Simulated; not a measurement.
**ThIr5 (P6/mmm): ballistic conductance**

Is ThIr5 (P6/mmm) a good ballistic conductor?

Program: an electronic-structure code. Level of theory: plane-wave DFT, PBEsol, PAW files; ballistic transport by layer matching (Landauer), zero bias. Results are calculated unless marked as measured.

### 1. Starting point

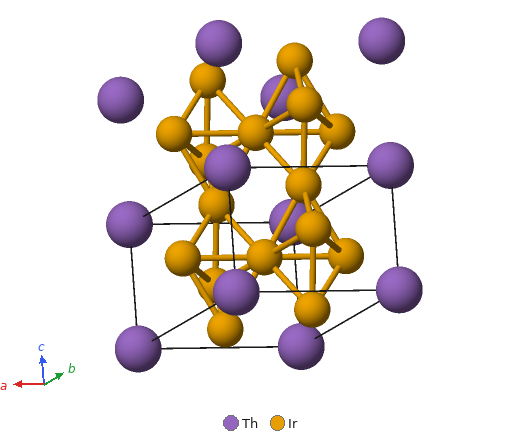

The cell as given, from a free direction (thorium purple, iridium orange). 1×1×2 cells are drawn. Some periodic images of atoms are drawn too.

### 2. Ground state

A single point of the primitive cell comes first: the pressure and the density of states show where the cell and the Fermi level stand.

input.yaml reads:

```yaml
crystal:
  lattice:
    - [5.3049124169, 0.0, 0.0]
    - [-2.6524562085, 4.5941889179, 0.0]
    - [0.0, 0.0, 4.35680152]
  atoms:
    - { symbol: Th, position: [0.0, 0.0, 0.0] }
    - { symbol: Ir, position: [0.3333333333, 0.6666666667, 0.0] }
    - { symbol: Ir, position: [0.6666666667, 0.3333333333, 0.0] }
    - { symbol: Ir, position: [0.5, 0.0, 0.5] }
    - { symbol: Ir, position: [0.5, 0.5, 0.5] }
    - { symbol: Ir, position: [0.0, 0.5, 0.5] }
hamiltonian:
  xc: pbesol
scf:
  occupations: { method: fermi_dirac, width: 0.1 }
kpoints:
  mp_grid: { grid: [9, 9, 10] }
output:
  dos: { projected: false, e_range: [-8, 6], de: 0.05 }
  forces: true
  stress: true
```

Run with:

```console
> dft run input.yaml --threads 8 --pin off --max-ram 15360MiB --backend cpu --events-out ev --progress --plain --runs-dir out
```

Numbers of over 12 decimals in the logs are rounded to 6 here.

Log:

```text
Engine: dft, aarch64-unknown-linux-gnu
Pseudopotentials: kind: paw
Pseudopotential: Th, paw, valence charge 12, recommended cutoff 420 eV (normal), Th.paw
Pseudopotential: Ir, paw, valence charge 17, recommended cutoff 420 eV (normal), Ir.paw
Functional definition: PBEsol
  exchange = pbesol_x
  correlation = pbesol_c
Crystal: 6 atoms, lattice volume = 106.183 Å³
Basis set: ecut = 420 eV, 2073 PW (Γ), exchange–correlation on 72×72×60 points (8 copies of the dense FFT grid, shifted against one another)
Bands: 59, of which v1, the nominal top of the filled ones, is band 49 counted from 1 (48 counted from 0)
Symmetry: 24 space group operations
Space group: P6/mmm (ITA 191), of the structure as read, at distance tolerance 4.7e-5 Å
k-points: 72 of 810
Non-local potential: Th, projectors of the file, l = 0: 3, l = 1: 2, l = 2: 2, l = 3: 3
Non-local potential: Ir, projectors of the file, l = 0: 3, l = 1: 2, l = 2: 2, l = 3: 1
PAW form: soft (Blöchl's): semilocal exchange-correlation on the pseudo side does not see the compensation charge
PAW frozen core: Th, regenerated for the run's functional, and the local potential with it (the file was generated under x = pbe(κ = 0.804, μ = 0.219515), c = pbe(β = 0.066725))
PAW frozen core: Ir, regenerated for the run's functional, and the local potential with it (the file was generated under x = pbe(κ = 0.804, μ = 0.219515), c = pbe(β = 0.066725))
PAW one-centre angular grid: Th, 590 points (default); XC on 64 Gauss nodes
PAW one-centre angular grid: Ir, 590 points (default); XC on 64 Gauss nodes
Initial density: superposition of atomic densities (neutral atoms: chi_scale 0, normalization atom), corrected by the library's trained network
Initial wavefunctions: pseudopotential atomic-orbital guess
Functional: x = pbesol(κ = 0.804, μ = 0.123457), c = pbesol(β = 0.046)
SCF iter   1: F=—  HF=-72053.631510 eV  |F-HF|=—  |Δ(HF+E_count)|=         —  Δρ=6.92e-3  dr2=4.83e-2  ethr=1.77e-3  ⟨swp⟩=4.0  Hψ=13620  notcnv=0
preconditioner: auto → Kerker (q_TF=auto, 2.687 Å⁻¹)  [metal: Δε(μ)=0.010 eV  Ē_g=6.922 eV  σ=0.100 eV  W_gap=0.02  n_scr=26 (ndim 8)  ℏωp=26.7 eV  f_vac=0.000  D(μ)=6.32/eV (n_scr^D=70)]
SCF iter   2: F=—  HF=-72053.629017 eV  |F-HF|=—  |Δ(HF+E_count)|=   2.49e-3  Δρ=3.54e-3  dr2=1.15e-2  ethr=4.97e-5  ⟨swp⟩=1.3  Hψ=4991  notcnv=0
SCF iter   3: F=—  HF=-72053.628503 eV  |F-HF|=—  |Δ(HF+E_count)|=   5.13e-4  Δρ=5.64e-4  dr2=3.91e-4  ethr=1.18e-5  ⟨swp⟩=2.0  Hψ=5414  notcnv=0  defer=1
SCF iter   4: F=—  HF=-72053.628455 eV  |F-HF|=—  |Δ(HF+E_count)|=   4.80e-5  Δρ=1.43e-4  dr2=5.58e-5  ethr=4.03e-7  ⟨swp⟩=2.3  Hψ=5533  notcnv=0  defer=1
SCF iter   5: F=—  HF=-72053.628393 eV  |F-HF|=—  |Δ(HF+E_count)|=   6.27e-5  Δρ=4.63e-5  dr2=4.31e-6  ethr=5.75e-8  ⟨swp⟩=2.0  Hψ=5734  notcnv=0  defer=1
SCF iter   6: F=—  HF=-72053.628392 eV  |F-HF|=—  |Δ(HF+E_count)|=   1.01e-6  Δρ=1.19e-5  dr2=2.84e-7  ethr=4.44e-9  ⟨swp⟩=2.0  Hψ=6056  notcnv=0  defer=1
SCF iter   7: F=-72053.628392 eV  HF=-72053.628392 eV  |F-HF|=5.28e-9  |Δ(HF+E_count)|=   3.49e-8  Δρ=3.26e-6  dr2=1.27e-8  ethr=1.03e-10  ⟨swp⟩=6.1  Hψ=15331  notcnv=0
SCF 1 converged in 7 iterations: F = -72053.628392 eV  dr2 = 1.27e-8
  greatest PAW one-centre occupation: 1.000 electrons in one spin orbital (limit 2), on the Ir atom at site 5 (counted from 0), in its partial waves of l = 0
SCF converged after 7 iterations
Free energy (F): -72053.628392 eV
Harris-Foulkes:  -72053.628392 eV  (|F-HF|=5.28e-9)
Internal energy: -72053.416898 eV  (E = F + TS)
E sigma→0 (E₀):  -72053.522645 eV
Entropy (-TS):   -0.211493 eV (-35.249 meV/atom)
Fermi energy:    21.069340 eV
--- Per-component energies (eV) ---
  E_band       = -681.204874
  E_kinetic    = 3339.507681
  E_local      = -8028.521761  (includes V_loc(G=0)·N_el)
  E_nonlocal   = 542.523411
  E_hartree    = 3180.948598
  E_xc         = -1717.319948
  E_vxc        = -1674.679469  (∫ρ·V_xc dr)
  E_paw        = -57318.516226  (= ΣΔE_a)
  E_vpaw       = -1221.932461  (= ΣTr[D̂ρ^β])
  E_aug_tail   = 0.000295  (compensation charges beyond the density's cutoff)
  E_ewald      = -12053.502700
  E_core_change = 1.463753  (= ΣΔE_core)
  E_smearing   = -0.211493  (= −TS)
  E_closure    = 0.000000  (closes the sum)
  Σ components = -72053.628392   (vs F -72053.628392, Δ=0.00e0)
--- Forces (eV/Å), atoms counted from 1 ---
  atom   1  Th     0.00000000    -0.00000000     0.00000000
  atom   2  Ir     0.00000000    -0.00000000     0.00000000
  atom   3  Ir    -0.00000000     0.00000000     0.00000000
  atom   4  Ir    -0.00000000     0.00000000     0.00000000
  atom   5  Ir     0.00000000     0.00000000     0.00000000
  atom   6  Ir     0.00000000     0.00000000     0.00000000
  max |Σ_I F_I| component: 9.25e-18 eV/Å
--- Stress (GPa, compression-positive) ---
       -4.997794      -0.000000      -0.000000
       -0.000000      -4.997794      -0.000000
       -0.000000      -0.000000      -5.974687
  P = ⅓ Tr σ = -5.3234 GPa (-53.234 kbar)
--- Band table (eV; the first three rows and the last of 72) ---
  k-point 0: bands = [... 45 lower, 20.7678, 20.7678, 21.4299, 22.0967, 22.8925, 22.8925, 22.9853, 22.9853, ... 6 higher]
  k-point 1: bands = [... 45 lower, 20.7712, 20.7712, 21.4434, 21.6717, 22.2895, 22.2895, 23.1933, 23.1933, ... 6 higher]
  k-point 2: bands = [... 45 lower, 20.6205, 20.8010, 20.8010, 21.3831, 21.3831, 21.4897, 23.1414, 23.1414, ... 6 higher]
  k-point 71: bands = [... 45 lower, 20.1846, 20.7673, 20.7673, 21.1128, 21.7884, 21.7884, 22.1643, 22.9195, ... 6 higher]
```

Elapsed: 6.3 s, on 8 threads of Arm Neoverse N1, shared host; peak memory 0.83 GiB.

In the SCF lines HF is the Harris–Foulkes energy and dr2 the Hartree energy of the density residual, in eV; the loop may stop once dr2 is under the threshold and the program's other checks hold. Hψ counts applications of the Hamiltonian.

Numbers from this step:

| Property | Result |
| --- | --- |
| free energy | -72053.6284 eV |
| energy at zero smearing | -72053.5226 eV |
| Fermi energy | 21.07 eV |
| pressure | -5.323 GPa |

The density of states has structure finer than the step of the table below, so its rows give means over 0.5 eV, whole bins alone (the curve runs from -8 to 2.3 eV). Peaks (eV: height): -4.90: 10.8, -4.60: 11.3, -4.00: 10.3, -3.35: 10.6, -1.00: 12.0, -0.65: 13.5, -0.25: 10.7.

Cut short of the highest computed levels, where the bands run out. Density of states against energy, zero at the Fermi level; means over each step:

```
energy (eV)  density of states (states/eV a cell)
       -7.5                                  1.17
       -7.0                                  2.43
       -6.5                                  2.61
       -6.0                                  2.49
       -5.5                                  5.78
       -5.0                                  7.87
       -4.5                                  8.84
       -4.0                                  8.48
       -3.5                                  7.43
       -3.0                                  6.72
       -2.5                                  7.13
       -2.0                                  7.15
       -1.5                                  5.56
       -1.0                                  8.97
       -0.5                                  9.72
        0.0                                  6.57
        0.5                                  3.81
        1.0                                  4.36
        1.5                                  2.75
        2.0                                  2.63
```

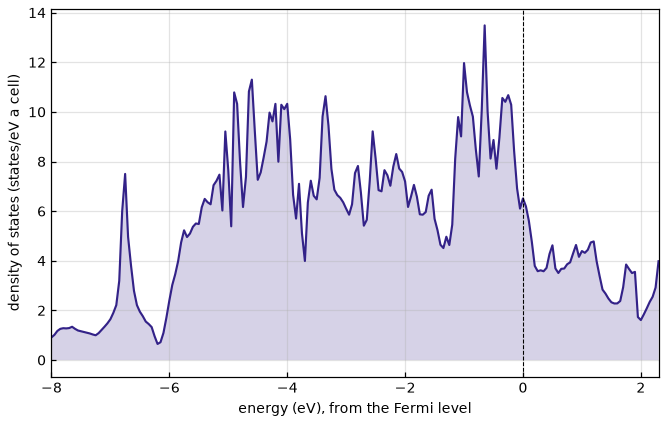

Density of states, plotted against energy.

The pressure of -5.3 GPa shows that this functional would shrink the cell, by an amount that the stiffness sets; the lattice is kept as given.

### 3. Current along the normal of (001)

The cell is set up so that its first two vectors span the (001) plane. A perfect crystal passes every channel, so the count of right-moving states at the Fermi level is the result. The mesh across the current, 16×16, is finer than the density's, because channels open and close sharply across the zone. Energies from -0.27 to 0.27 eV in steps of 0.036 eV cover the slope of the Fermi function at 300 K, so the program can form a conductance.

input.yaml reads:

```yaml
crystal:
  lattice:
    - [5.3049124169, 0.0, 0.0]
    - [-2.6524562085, 4.5941889179, 0.0]
    - [0.0, 0.0, 4.35680152]
  atoms:
    - { symbol: Th, position: [0.0, 0.0, 0.0] }
    - { symbol: Ir, position: [0.6666666667, 0.3333333333, 0.0] }
    - { symbol: Ir, position: [0.3333333333, 0.6666666667, 0.0] }
    - { symbol: Ir, position: [0.5, 0.0, 0.5] }
    - { symbol: Ir, position: [0.0, 0.5, 0.5] }
    - { symbol: Ir, position: [0.5, 0.5, 0.5] }
hamiltonian:
  xc: pbesol
scf:
  occupations: { method: fermi_dirac, width: 0.1 }
kpoints:
  mp_grid: { grid: [9, 9, 9] }
output:
  transmission:
    leads: [[0, 0]]
    kmesh: [16, 16]
    e_range: [-0.27, 0.27]
    de: 0.036
```

Log:

```text
[...]
Crystal: 6 atoms, lattice volume = 106.183 Å³
Basis set: ecut = 420 eV, 2073 PW (Γ)
Bands: 59, of which v1, the nominal top of the filled ones, is band 49 counted from 1 (48 counted from 0)
Symmetry: 24 space group operations
[...]
k-points: 60 of 729
[...]
SCF iter   1: F=—  HF=-72053.627500 eV  |F-HF|=—  |Δ(HF+E_count)|=         —  Δρ=6.91e-3  dr2=4.87e-2  ethr=1.77e-3  ⟨swp⟩=4.1  Hψ=11345  notcnv=0
[...]
SCF iter   7: F=-72053.624431 eV  HF=-72053.624431 eV  |F-HF|=5.75e-9  |Δ(HF+E_count)|=   3.48e-8  Δρ=3.22e-6  dr2=1.30e-8  ethr=1.03e-10  ⟨swp⟩=4.3  Hψ=8098  notcnv=0
SCF 1 converged in 7 iterations: F = -72053.624431 eV  dr2 = 1.30e-8
[...]
transmission: 24 of 240 steps passed
transmission: 48 of 240 steps passed
[...]
transmission: 240 of 240 steps passed
SCF converged after 7 iterations
Free energy (F): -72053.624431 eV
[...]
Internal energy: -72053.408784 eV  (E = F + TS)
E sigma→0 (E₀):  -72053.516607 eV
Entropy (-TS):   -0.215647 eV (-35.941 meV/atom)
Fermi energy:    21.070242 eV
[...]
--- Band table (eV; the first three rows and the last of 60) ---
  k-point 0: bands = [... 45 lower, 20.7684, 20.7684, 21.4301, 22.0966, 22.8933, 22.8933, 22.9840, 22.9840, ... 6 higher]
  k-point 1: bands = [... 45 lower, 20.7732, 20.7732, 21.4468, 21.5773, 22.1969, 22.1969, 23.1999, 23.1999, ... 6 higher]
  k-point 2: bands = [... 45 lower, 20.3491, 20.8141, 20.8141, 21.1693, 21.1693, 21.5068, 23.0998, 23.0998, ... 6 higher]
  k-point 59: bands = [... 45 lower, 20.4368, 20.7645, 20.7645, 21.1373, 21.7174, 21.7174, 22.1332, 23.0348, ... 6 higher]
--- Transmission ---
  basis      : 211 plane waves across, 8 finite elements along
  points     : 30, standing for a mesh of 16 x 16
  filling    : by the input's occupations and mesh, since the crystals that have channels conduct as metals do. If one of these is a semiconductor, that mesh has misplaced its level
  energies   : 16 from -0.270000 to 0.270000 eV about the Fermi level, 0.036000 eV apart; the leads are filled to 0.000000 eV, and channels, transmission and decay are at 0.018000 eV
  crystal 0  : Th1Ir5, at the sites [0, 0], period 4.3568 Å: whole cells are its period
    offset         : up to 0.0000 Å between an atom of the period and one for which it stands
    filled         : 23.1 meV over the level at which it is neutral
    channels       : 2.832031e0 a spin
    conductance    : 9.3820e14 S/m² at 300 K; may be off by some 0.0 % by where its bands' edges are placed, 6.9 % from the k-mesh, 3.2 % from the distance to neutral
```

Wall time 5.9 min (8 threads); peak memory 1.4 GiB.

This step gave:

```yaml
free_energy: -72053.6244 eV
energy_at_zero_smearing: -72053.5166 eV
cell_area: 24.37 Å²
ballistic_conductance_of_the_lead: 9.38e14 S/m²
estimated_errors_of_the_lead_s_conductance: 0, 6.9, 3.2 % (band edges, k-mesh, distance from neutral)
lead_conductance_per_cell: 2.951 G₀
```

Per spin. The open channels, zone mean, lead by energy, zero at the Fermi level:

```
energy (eV)  open channels, zone mean, lead
     -0.270                            3.91
     -0.234                            3.65
     -0.198                            3.49
     -0.162                            3.35
     -0.126                            3.06
     -0.090                            2.99
     -0.054                            3.29
     -0.018                            3.02
      0.018                            2.83
      0.054                            2.83
      0.090                            2.34
      0.126                            2.25
      0.162                            2.05
      0.198                            2.14
      0.234                            2.27
      0.270                            2.19
```

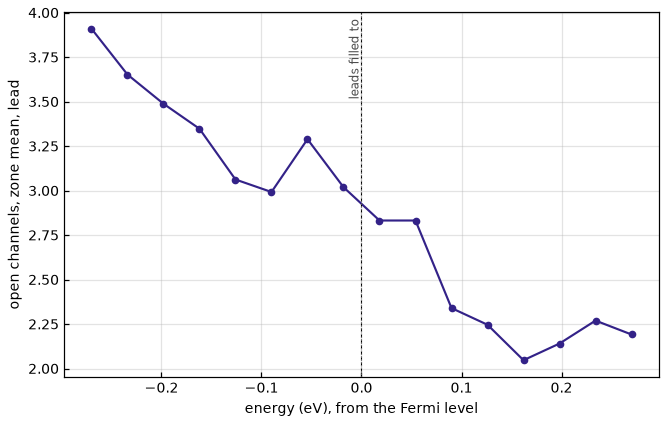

Open channels, zone mean, lead, plotted against energy.

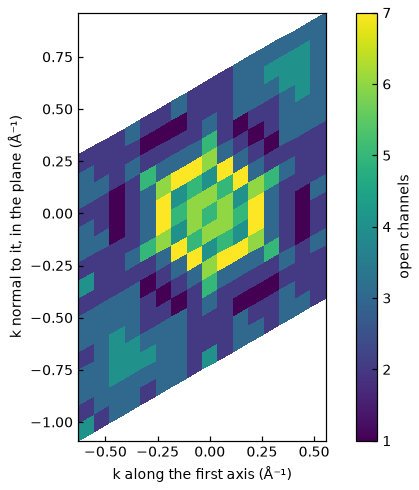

Open channels over k1 and k2. At -0.0180 eV from the Fermi level (the log's summary may quote the solved energy on the other side of it).

K parallel (0, 0); listed up to 1.5 Å⁻¹. Im kz of the slowest decaying states against energy, zero at the Fermi level:

```
energy (eV)  decay 1 (Å⁻¹)  decay 2 (Å⁻¹)  decay 3 (Å⁻¹)  decay 4 (Å⁻¹)
     -0.270          0.248          0.255          0.432          0.507
     -0.234          0.260          0.299          0.444          0.512
     -0.198          0.272          0.328          0.456          0.517
     -0.162          0.284          0.350          0.467          0.522
     -0.126         0.0532          0.295          0.367          0.476
     -0.090         0.0854          0.307          0.382          0.486
     -0.054          0.104          0.110          0.320          0.396
     -0.018          0.132          0.157          0.332          0.408
      0.018          0.153          0.191          0.345          0.419
      0.054          0.173          0.214          0.357          0.429
      0.090          0.194          0.232          0.370          0.438
      0.126          0.217          0.246          0.383          0.447
      0.162          0.241          0.257          0.395          0.456
      0.198          0.267          0.269          0.406          0.463
      0.234          0.274          0.300          0.417          0.468
      0.270         0.0473          0.281          0.337          0.395
```

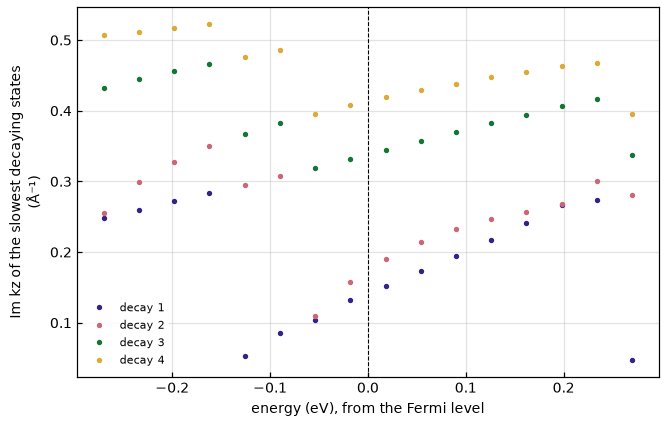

Im kz of the slowest decaying states, plotted against energy.

The program's largest error estimate for it is 6.9 %, from the k-mesh.

By hand: G/A = G0 N/A = 7.748×10⁻⁵ S × 2.951 / 24.37×10⁻²⁰ m² = 0.938×10¹⁵ S/m², with N the thermal mean of the channels per spin.

[end of part 1 of 2]

[Logs are printed without paths, hosts, clocks, repeated set-up lines and the standing remarks that a program may print on its own settings, such as how far it seeks lower states.]

[Hosts, paths, dates, database ids (printed as entryN), source tags and the programs' standing remarks are cut or masked in the printed files.]
